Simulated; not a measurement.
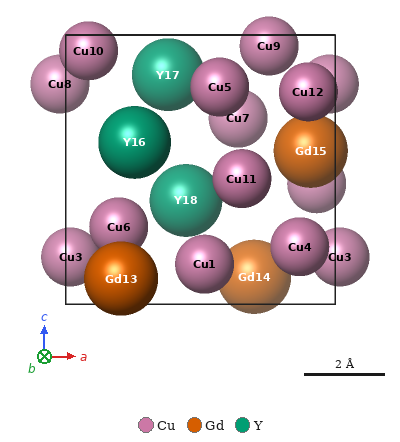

*The input geometry (spheres-only view of the cell of the calculation, along the b axis; atoms are numbered from 1 in the order of the input). An atom can appear more than once, as a periodic image.*

Density-of-states calculation, with input and output: GdYCu$_{4}$ (part 1 of 2)

The run: density-of-states calculation of GdYCu$_{4}$ (disordered cell, 18 atoms in the cell). Method and program: DFT PBEsol, scalar-relativistic, plane waves, PAW, spin-polarised.

The structure derives from a Materials Project entry. It belongs to a series of runs on one base structure; here: the glass on a finer mesh. Figures and captions count atoms from 1; the log counts them from 0 in places.

What the program printed
```
Warning: checkpoint.read: spin seed differs: saved 640e126a283d…, current d472252776c8…; the loaded state replaces the seed-built initial guess (but the starting_ns of a DFT+U solve that opens without the state's occupation matrices), so the run may converge into the producing seed's basin, or, where the symmetry group that follows from this deck's starting moments and starting_ns does not hold the saved magnetisation, lose that magnetisation at its first build. Where atoms have moved since the state was saved, this difference can also decide whether moments are moved with them. A self-consistent run of this deck without the state starts from its starting moments and, under a DFT+U term, its starting_ns
Gd: projections on atomic orbitals take those of the free atom [Kr 4d10] 4f7 5s2 5p6 5d1 6s2, of charge +0.00 (hamiltonian.pseudopotentials.projection_atoms); the dataset's partial waves leave at most 2.5e-4 of an orbital's norm unspanned inside its sphere
scf.n_extra_bands = 126 over 158 filled bands (N_el = 315.0): the run solves 284 bands
Engine: dft, aarch64-unknown-linux-gnu
Pseudopotentials: kind: paw
Pseudopotential: Cu, paw, valence charge 19, recommended cutoff 420 eV (normal), Cu.paw
Pseudopotential: Gd, paw, valence charge 18, recommended cutoff 420 eV (normal), Gd.paw
Pseudopotential: Y, paw, valence charge 11, recommended cutoff 420 eV (normal), Y.paw
Functional definition: PBEsol
  exchange = pbesol_x
  correlation = pbesol_c
Crystal: 18 atoms, lattice volume = 316.824 Å³
Basis set: ecut = 420 eV, 6187 PW (Γ), exchange–correlation on 96×96×96 points (8 copies of the dense FFT grid, shifted against one another)
Bands: 284, of which v1, the nominal top of the filled ones, is band 158 counted from 1 (157 counted from 0)
Symmetry: 1 space group operations
Space group: P1 (ITA 1), of the structure as read, at distance tolerance 6.8e-5 Å
Magnetic group: BNS 1.1 (UNI 1), of the structure as read, at distance tolerance 6.8e-5 Å
k-points: 8
Non-local potential: Cu, projectors of the file, l = 0: 3, l = 1: 2, l = 2: 3, l = 3: 1
Non-local potential: Gd, projectors of the file, l = 0: 3, l = 1: 2, l = 2: 2, l = 3: 3
Non-local potential: Y, projectors of the file, l = 0: 3, l = 1: 2, l = 2: 2, l = 3: 1
PAW form: soft (Blöchl's): semilocal exchange-correlation on the pseudo side does not see the compensation charge
PAW frozen core: Cu, regenerated for the run's functional, and the local potential with it (the file was generated under x = pbe(κ = 0.804, μ = 0.2195149727645171), c = pbe(β = 0.06672455060314922))
PAW frozen core: Gd, regenerated for the run's functional, and the local potential with it (the file was generated under x = pbe(κ = 0.804, μ = 0.2195149727645171), c = pbe(β = 0.06672455060314922))
PAW frozen core: Y, regenerated for the run's functional, and the local potential with it (the file was generated under x = pbe(κ = 0.804, μ = 0.2195149727645171), c = pbe(β = 0.06672455060314922))
PAW one-centre angular grid: Cu, 590 points (default); XC on 64 Gauss nodes
PAW one-centre angular grid: Gd, 590 points (default); XC on 64 Gauss nodes
PAW one-centre angular grid: Y, 590 points (default); XC on 64 Gauss nodes
Initial density: read from a saved state, or passed on in memory by an earlier SCF of this step, an earlier step, the calling program or the single point that the run made first
Stability of the state it starts from, as read at its close in the collinear treatment: not read negative (Ritz values of 1 − χ₀K, real part plus size of imaginary part, from 1.0 to 1.3, by its mixing steps under no symmetry); its run was given moments
Starting moments: Σ|m| = 22.89 μB on 3 of 18 sites; this step starts from the density that it was given
Initial wavefunctions: pseudopotential atomic-orbital guess
Functional: x = pbesol(κ = 0.804, μ = 0.12345679012345678), c = pbesol(β = 0.046)
iter 1 solved again at ethr=3.13e-4 eV; its pass at ethr=3.10e-3 eV (dr2=9.86e-1 eV) is discarded
SCF iter   1: F=—  HF=-118135.138119 eV  |F-HF|=—  |Δ(HF+E_count)|=         —  Δρ=6.85e-3 (↑5.58e-3 ↓6.85e-3)  dr2=9.85e-1  dr2_m=1.61e-2  M=21.332 μB ∫|m|=21.787 μB  β_m=0.30  ethr=3.13e-4  ⟨swp⟩=9.6  Hψ=25125  notcnv=0  defer=3
preconditioner: auto → Kerker (q_TF=auto, 2.726 Å⁻¹)  [metal: Δε(μ)=0.016 eV  Ē_g=17.145 eV  σ=0.050 eV  W_gap=0.18  n_scr=92 (ndim 8)  ℏωp=30.0 eV  f_vac=0.000  D(μ)=13.83/eV (n_scr^D=122)]
spin=Collinear: Kerker preconditioning applied to the charge; magnetization (m = ρ↑ − ρ↓) channel mixes plain (no charge-response kernel on spin).
SCF iter   2: F=—  HF=-118135.064322 eV  |F-HF|=—  |Δ(HF+E_count)|=   7.38e-2  Δρ=4.36e-3 (↑4.36e-3 ↓4.33e-3)  dr2=5.25e-1  dr2_m=5.64e-3  M=21.444 μB ∫|m|=21.875 μB  β_m=0.48  ethr=3.13e-4  ⟨swp⟩=2.1  Hψ=5468  notcnv=0  defer=1329
SCF iter   3: F=—  HF=-118135.021850 eV  |F-HF|=—  |Δ(HF+E_count)|=   4.25e-2  Δρ=5.18e-3 (↑4.35e-3 ↓5.18e-3)  dr2=3.83e-1  dr2_m=4.41e-3  M=21.502 μB ∫|m|=21.872 μB  β_m=0.41  ethr=1.67e-4  ⟨swp⟩=2.6  Hψ=4485  notcnv=0  defer=1607
SCF iter   4: F=—  HF=-118134.964058 eV  |F-HF|=—  |Δ(HF+E_count)|=   5.78e-2  Δρ=1.56e-3 (↑1.32e-3 ↓1.56e-3)  dr2=2.36e-2  dr2_m=5.55e-4  M=21.651 μB ∫|m|=21.985 μB  β_m=0.43  ethr=1.22e-4  ⟨swp⟩=2.3  Hψ=4452  notcnv=0  defer=1623
SCF iter   5: F=—  HF=-118134.961939 eV  |F-HF|=—  |Δ(HF+E_count)|=   2.12e-3  Δρ=9.99e-4 (↑6.16e-4 ↓9.99e-4)  dr2=9.38e-3  dr2_m=5.55e-4  M=21.691 μB ∫|m|=22.017 μB  β_m=0.53  ethr=7.49e-6  ⟨swp⟩=2.4  Hψ=5962  notcnv=0  defer=1730
SCF iter   6: F=—  HF=-118134.961727 eV  |F-HF|=—  |Δ(HF+E_count)|=   2.12e-4  Δρ=6.78e-4 (↑6.24e-4 ↓6.78e-4)  dr2=4.04e-3  dr2_m=5.17e-5  M=21.731 μB ∫|m|=22.043 μB  β_m=0.45  ethr=2.98e-6  ⟨swp⟩=2.1  Hψ=4872  notcnv=0  defer=1730
SCF iter   7: F=—  HF=-118134.961117 eV  |F-HF|=—  |Δ(HF+E_count)|=   6.10e-4  Δρ=2.67e-4 (↑2.36e-4 ↓2.67e-4)  dr2=7.84e-4  dr2_m=3.17e-5  M=21.741 μB ∫|m|=22.050 μB  β_m=0.50  ethr=1.28e-6  ⟨swp⟩=2.0  Hψ=4590  notcnv=0  defer=1730
SCF iter   8: F=—  HF=-118134.961136 eV  |F-HF|=—  |Δ(HF+E_count)|=   1.84e-5  Δρ=1.62e-4 (↑1.24e-4 ↓1.62e-4)  dr2=1.98e-4  dr2_m=1.62e-5  M=21.751 μB ∫|m|=22.056 μB  β_m=0.60  ethr=2.49e-7  ⟨swp⟩=1.9  Hψ=4653  notcnv=0  defer=1734
SCF iter   9: F=—  HF=-118134.961239 eV  |F-HF|=—  |Δ(HF+E_count)|=   1.04e-4  Δρ=1.36e-4 (↑9.66e-5 ↓1.36e-4)  dr2=1.43e-4  dr2_m=9.48e-6  M=21.758 μB ∫|m|=22.061 μB  β_m=0.56  ethr=6.27e-8  ⟨swp⟩=2.0  Hψ=4781  notcnv=0  defer=1734
SCF iter  10: F=—  HF=-118134.961242 eV  |F-HF|=—  |Δ(HF+E_count)|=   2.36e-6  Δρ=8.56e-5 (↑6.63e-5 ↓8.56e-5)  dr2=5.76e-5  dr2_m=3.59e-6  M=21.765 μB ∫|m|=22.066 μB  β_m=0.64  ethr=4.55e-8  ⟨swp⟩=2.0  Hψ=4554  notcnv=0  defer=1734
SCF iter  11: F=—  HF=-118134.961098 eV  |F-HF|=—  |Δ(HF+E_count)|=   1.44e-4  Δρ=9.66e-5 (↑8.49e-5 ↓9.66e-5)  dr2=6.96e-5  dr2_m=2.01e-6  M=21.772 μB ∫|m|=22.070 μB  β_m=0.64  ethr=1.83e-8  ⟨swp⟩=2.0  Hψ=5980  notcnv=0  defer=1743
SCF iter  12: F=—  HF=-118134.961091 eV  |F-HF|=—  |Δ(HF+E_count)|=   6.13e-6  Δρ=2.20e-5 (↑1.89e-5 ↓2.20e-5)  dr2=3.89e-6  dr2_m=6.56e-7  M=21.775 μB ∫|m|=22.073 μB  β_m=0.82  ethr=1.83e-8  ⟨swp⟩=2.0  Hψ=5180  notcnv=0  defer=1743
SCF iter  13: F=—  HF=-118134.961096 eV  |F-HF|=—  |Δ(HF+E_count)|=   4.39e-6  Δρ=2.94e-5 (↑1.95e-5 ↓2.94e-5)  dr2=6.75e-6  dr2_m=4.97e-7  M=21.778 μB ∫|m|=22.075 μB  β_m=0.82  ethr=1.23e-9  ⟨swp⟩=2.0  Hψ=4689  notcnv=0  defer=1743
SCF iter  14: F=—  HF=-118134.961097 eV  |F-HF|=—  |Δ(HF+E_count)|=   9.22e-7  Δρ=1.91e-5 (↑1.57e-5 ↓1.91e-5)  dr2=2.91e-6  dr2_m=9.33e-8  M=21.780 μB ∫|m|=22.076 μB  β_m=0.73  ethr=1.23e-9  ⟨swp⟩=2.0  Hψ=5285  notcnv=0  defer=1743
SCF iter  15: F=—  HF=-118134.961097 eV  |F-HF|=—  |Δ(HF+E_count)|=   4.04e-7  Δρ=1.56e-5 (↑1.51e-5 ↓1.56e-5)  dr2=2.30e-6  dr2_m=4.09e-8  M=21.781 μB ∫|m|=22.077 μB  β_m=0.57  ethr=9.24e-10  ⟨swp⟩=2.0  Hψ=5278  notcnv=0  defer=1743
SCF iter  16: F=—  HF=-118134.961097 eV  |F-HF|=—  |Δ(HF+E_count)|=   2.25e-7  Δρ=5.48e-6 (↑5.04e-6 ↓5.48e-6)  dr2=3.72e-7  dr2_m=1.36e-8  M=21.782 μB ∫|m|=22.078 μB  β_m=0.76  ethr=7.31e-10  ⟨swp⟩=2.0  Hψ=4022  notcnv=0  defer=1743
SCF iter  17: F=—  HF=-118134.961097 eV  |F-HF|=—  |Δ(HF+E_count)|=   1.66e-7  Δρ=9.88e-6 (↑9.65e-6 ↓9.88e-6)  dr2=8.71e-7  dr2_m=4.61e-9  M=21.782 μB ∫|m|=22.078 μB  β_m=0.53  ethr=1.18e-10  ⟨swp⟩=2.0  Hψ=5267  notcnv=0  defer=1743  recentre
SCF iter  18: F=-118134.961097 eV  HF=-118134.961097 eV  |F-HF|=5.07e-8  |Δ(HF+E_count)|=   1.24e-7  Δρ=2.33e-6 (↑2.20e-6 ↓2.33e-6)  dr2=6.51e-8  dr2_m=8.53e-10  M=21.783 μB ∫|m|=22.078 μB  ethr=3.17e-11  ⟨swp⟩=9.4  Hψ=28573  notcnv=0
SCF 1 converged in 18 iterations: F = -118134.961097 eV  dr2 = 6.51e-8
  greatest PAW one-centre occupation: 1.000 electrons in one spin orbital (limit 2), on the Cu atom at site 1 (counted from 0), in its partial waves of l = 0
```

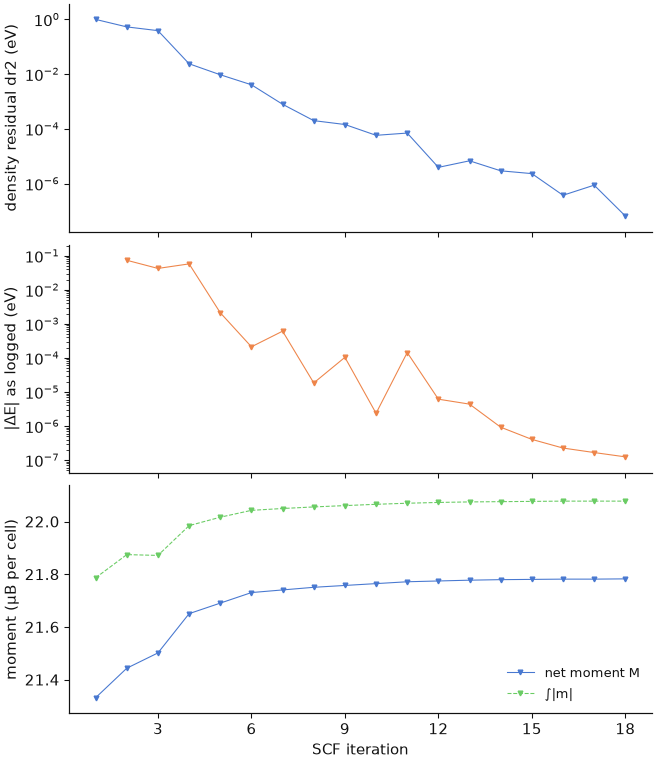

*Convergence of the self-consistent field: density residual dr2, size of the energy change and magnetic moment against the SCF iteration.*

The residual comes down, with one marked jump up, by a factor of about 2.5, at step 17. The net moment goes from 21.3 to 21.8 μB per cell.

```
SCF converged after 18 iterations
Magnetization: 21.7826 μB (168.3913 up, 146.6087 down)
Absolute magnetization: 22.1146 μB (∫|ρ↑−ρ↓|, with the PAW one-centre terms)
Spin contamination: 0.1651 ħ² per cell (⟨S²⟩ above its minimum at these occupations)
Per-site moments (μB) at R_I (Å): [(0.006810181748792817, 0.9887085562050113), (-0.0012979441698315265, 1.0605848882750273), (0.013202997999301103, 1.0130434389075846), (0.005047821217176845, 0.975255155883885), (-0.002576518418207241, 0.9746713454385244), (0.00803332189383725, 0.975255155883885), (0.003760995842568792, 1.0158994372409296), (0.010243079631912863, 0.9862098377633498), (0.005926978831196012, 1.0012039526578456), (0.0029465682776608597, 0.9849051734473896), (0.0008967192862498467, 0.9883988305636526), (0.0039046130159097023, 0.9746713454385244), (6.954886468756566, 1.1219467925305682), (6.9742845882370395, 1.1288563778417624), (6.937746078960213, 1.1061797629006762), (-0.010235977043165999, 1.118402601406702), (-0.0018324399060877408, 1.0791712765595716), (0.018276973429002096, 1.0641830395610694)]
Free energy (F): -118134.961097 eV
Harris-Foulkes:  -118134.961097 eV  (|F-HF|=5.07e-8)
Internal energy: -118134.945328 eV  (E = F + TS)
E sigma→0 (E₀):  -118134.953212 eV
Entropy (-TS):   -0.015769 eV (-0.876 meV/atom)
Fermi energy:    14.299827 eV
--- Per-component energies (eV) ---
  E_band       = -5124.914231
  E_kinetic    = 5744.275346
  E_local      = -72885.790851  (includes V_loc(G=0)·N_el)
  E_nonlocal   = 5704.351845
  E_hartree    = 32448.978410
  E_xc         = -2285.272501
  E_vxc        = -2745.570089  (∫ρ·V_xc dr)
  E_paw        = -46858.038636  (= ΣΔE_a)
  E_vpaw       = -5840.125210  (= ΣTr[D̂ρ^β])
  E_aug_tail   = 0.003170  (compensation charges beyond the density's cutoff)
  E_ewald      = -40008.356368
  E_core_change = 4.904257  (= ΣΔE_core)
  E_smearing   = -0.015769  (= −TS)
  E_closure    = -0.000000  (closes the sum)
  Σ components = -118134.961097   (vs F -118134.961097, Δ=0.00e0)
--- Forces (eV/Å), atoms counted from 1 ---
  atom   1  Cu     0.14021718    -0.07784438    -0.02397047
  atom   2  Cu    -0.15988223    -0.11925822     0.18035653
  atom   3  Cu    -0.01746411    -0.13263609     0.10630303
  atom   4  Cu    -0.00521031     0.15495751    -0.15917597
  atom   5  Cu    -0.13960436     0.20341409     0.22179295
  atom   6  Cu    -0.06935982     0.03239276     0.01530034
  atom   7  Cu     0.06888563    -0.07723285    -0.38076775
  atom   8  Cu     0.25185855    -0.04881512     0.30347505
  atom   9  Cu     0.09547174     0.28671849     0.37779157
  atom  10  Cu    -0.16903682    -0.03675100     0.06219458
  atom  11  Cu    -0.13519031    -0.09126213    -0.06890908
  atom  12  Cu    -0.09372292     0.02384612    -0.13163712
  atom  13  Gd    -0.12267252    -0.00993545    -0.07836378
  atom  14  Gd    -0.04380961    -0.44383222    -0.17842155
  atom  15  Gd    -0.36286042     0.17215447    -0.48104381
  atom  16  Y      0.68065996    -0.11007249    -0.12045813
  atom  17  Y     -0.20701629    -0.04749630     0.36627562
  atom  18  Y      0.28872084     0.32167643    -0.01078396
  max |Σ_I F_I| component: 4.20e-5 eV/Å
--- Stress (GPa, compression-positive) ---
        3.109675       1.400725       0.279990
        1.400725       0.909987       0.737048
        0.279990       0.737048       1.450757
  P = ⅓ Tr σ = 1.8235 GPa (18.235 kbar)
--- Band table (eV; the first three rows and the last of 16) ---
  k-point 0 ↑: bands = ["-98.6632", "-98.5633", "-98.5502", "-98.4937", "-98.4193", "-98.3764", "-98.3305", "-98.3184", "-98.2775", "-98.2561", ... 74 levels left out ..., "9.8352", "9.8464", "9.8515", "9.8591", "9.8677", "9.8829", "9.9011", "9.9048", "9.9145", "9.9181", "9.9293", "9.9514", "9.9520", "9.9669", "9.9962", "10.0035", "10.0400", "10.0524", "10.0777", "10.1050", "10.1665", "10.1909", "10.2281", "10.2452", "10.2913", "10.3228", "10.4035", "10.4086", "10.4238",
      "10.4547", "10.4841", "10.5476", "10.5874", "10.6124", "10.6946", "10.7147", "10.7385", "10.7630", "10.8224", "10.8707", "10.9193", "10.9463", "10.9840", "11.0449", "11.1035", "11.1300", "11.1485", "11.1946", "11.2109", "11.2426", "11.2924", "11.3475", "11.3584", "11.4035", "11.4196", "11.4412", "11.4659", "11.4957", "11.5280", "11.5889", "11.6070", "11.6338", "11.6623", "11.7074", "11.7188", "11.7455", "11.7873", "11.8415", "11.8515",
      "11.8955", "11.9842", "12.0255", "12.0649", "12.1286", "12.2117", "12.4435", "12.5038", "12.5716", "12.9241", "13.1221", "13.1384", "13.2590", "13.7081", "13.8828", "14.3357", "14.5361", "14.8332", "14.8574", "15.0191", "15.2712", "15.4613", "15.6101", "15.7284", "15.8996", "15.9867", "16.2836", "16.3674", "16.5969", "16.8964", "17.0978", "17.2936", "17.3940", "17.6004", "17.8805", "17.9701", "18.0716", "18.1856", "18.2181", "18.4584",
      "18.5803", "18.9509", "19.2575", "19.5045", "19.8032", "19.9898", "20.1301", "20.8444", "21.0032", "21.1912", "21.2985", "21.5564", "21.8940", "21.9939", "22.1251", "22.5362", "22.8144", "22.8744", "23.2021", "23.3473", "23.4819", "23.6767", "23.7406", "24.1302", "24.4369", "24.6388", "24.8673", "25.0050", "25.1114", "25.4831", "25.6419", "25.6840", "25.8564", "26.0347", "26.2168", "26.5366", "26.7070", "26.7527", "27.1363", "27.2718",
      "27.4658", "27.5481", "27.6737", "27.8591", "28.3469", "28.5408", "28.6151", "28.7264", "28.9115", "29.0475", "29.3225", "29.5559", "29.6588", "29.7978", "29.8750", "30.2873", "30.4221", "30.5311", "30.6707", "31.1164", "31.1392", "31.4212", "31.5375", "31.7831", "31.9894", "32.1135", "32.3017", "32.5325", "32.6276", "32.8342", "33.0172", "33.3812", "33.4882", "33.7088", "33.8671", "33.9844", "34.2298", "34.5294", "34.5821", "34.7671",
      "34.9523", "35.0916", "35.1524", "35.2363", "35.4297", "35.6087", "35.7579", "35.8886", "36.0951", "36.2488", "36.3393"]
  k-point 1 ↑: bands = ["-98.6632", "-98.5633", "-98.5502", "-98.4937", "-98.4193", "-98.3764", "-98.3305", "-98.3184", "-98.2775", "-98.2561", ... 74 levels left out ..., "9.8247", "9.8527", "9.8613", "9.8733", "9.8800", "9.8895", "9.8917", "9.9009", "9.9103", "9.9174", "9.9278", "9.9484", "9.9555", "9.9673", "9.9777", "10.0004", "10.0252", "10.0298", "10.0807", "10.0973", "10.1400", "10.1758", "10.2198", "10.2334", "10.3067", "10.3346", "10.3546", "10.4101", "10.4549",
      "10.4936", "10.5353", "10.5839", "10.6138", "10.6469", "10.7058", "10.7420", "10.7949", "10.8301", "10.8536", "10.9002", "10.9148", "10.9681", "10.9771", "11.0202", "11.0924", "11.1121", "11.1314", "11.1937", "11.2122", "11.2214", "11.2328", "11.3027", "11.3200", "11.3965", "11.4028", "11.4441", "11.4828", "11.5106", "11.5181", "11.5497", "11.5909", "11.6174", "11.6537", "11.6788", "11.6890", "11.7440", "11.8164", "11.8613", "11.9002",
      "11.9370", "11.9895", "12.0167", "12.1254", "12.1705", "12.1896", "12.3811", "12.4569", "12.5373", "13.1326", "13.1992", "13.5407", "13.7714", "13.8258", "14.1589", "14.3448", "14.4933", "14.6188", "14.8327", "14.9183", "14.9972", "15.3987", "15.5391", "15.7351", "15.9734", "16.0669", "16.2101", "16.3015", "16.6162", "16.6865", "16.7238", "17.0391", "17.2141", "17.3211", "17.6016", "17.7776", "17.9485", "18.1250", "18.3724", "18.5596",
      "19.0172", "19.2237", "19.3618", "19.5934", "19.7305", "19.8670", "20.2260", "20.5573", "20.9348", "21.2909", "21.3334", "21.4641", "21.6132", "22.0764", "22.4749", "22.5462", "22.6822", "22.9174", "23.0065", "23.2969", "23.7032", "23.9346", "24.0343", "24.1320", "24.3602", "24.6101", "24.6667", "25.0212", "25.1957", "25.3746", "25.5865", "25.7260", "25.7970", "26.0968", "26.1612", "26.5210", "26.7075", "26.8430", "27.1296", "27.1874",
      "27.5412", "27.7459", "27.8444", "28.2373", "28.4393", "28.5776", "28.7465", "28.8915", "29.1863", "29.3152", "29.4054", "29.5959", "29.7777", "29.9479", "30.1327", "30.3377", "30.4593", "30.7410", "30.8758", "31.0746", "31.2133", "31.3711", "31.4504", "31.7100", "31.9767", "32.1530", "32.2837", "32.4440", "32.5481", "32.8562", "33.0276", "33.1515", "33.2764", "33.6514", "33.7502", "33.8306", "34.1074", "34.3191", "34.4230", "34.5244",
      "34.5608", "34.8299", "34.9909", "35.1022", "35.2412", "35.3958", "35.6055", "35.7499", "35.8193", "36.1546", "36.2585"]
```

Cost: the PBEsol single point behind this (18 atoms in its input) took 43 s of wall time on 8 threads of Arm Neoverse V2, with a peak memory of 3.1 GiB. The command was `dft run input.yaml --threads 8 --pin off --max-ram 14336MiB --backend cpu --events-out ev --progress --plain --runs-dir out`. The host was shared, so the time is rough. The program was a development build.
